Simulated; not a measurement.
# Atoms in LiVCuO₄

LiVCuO₄, orthorhombic, space group Imma (No. 74), a = 5.574 Å, b = 5.668 Å and c = 8.513 Å. The picture shows the structure after relaxing cell and atoms with LDA.

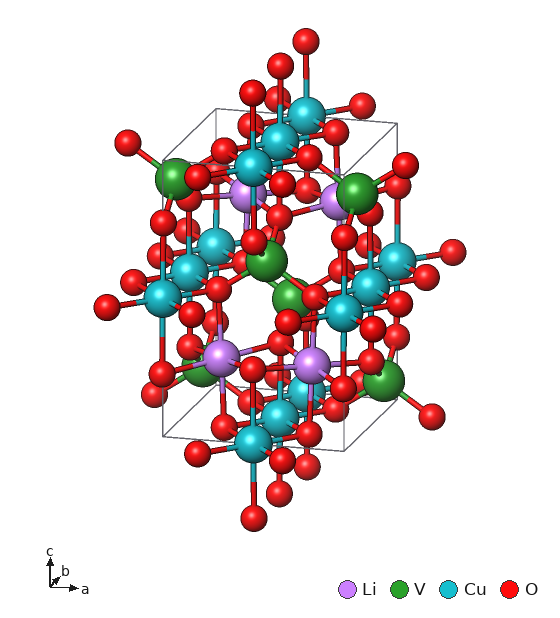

The frame is the conventional cell. Atoms beyond the cell are drawn where they complete the neighbours of those inside.

**How many O atoms surround each Li, and how are they arranged?** Six O, at the corners of an octahedron, 2.04–2.12 Å away.

**By how many O atoms is V surrounded, and in which shape?** Four O, at the corners of a distorted tetrahedron, two at 1.66 Å and two at 1.78 Å.

**How many O atoms surround each Cu, and how are they arranged?** Six O, at the corners of a distorted octahedron, four at 1.93 Å and two at 2.31 Å.

Run time: 15 min on 4 threads of Arm Neoverse V1, shared host (cell relaxation, LDA, spin-polarised, LiVCuO4, 14 atoms, k-mesh 6×6×6, cutoff 420 eV).
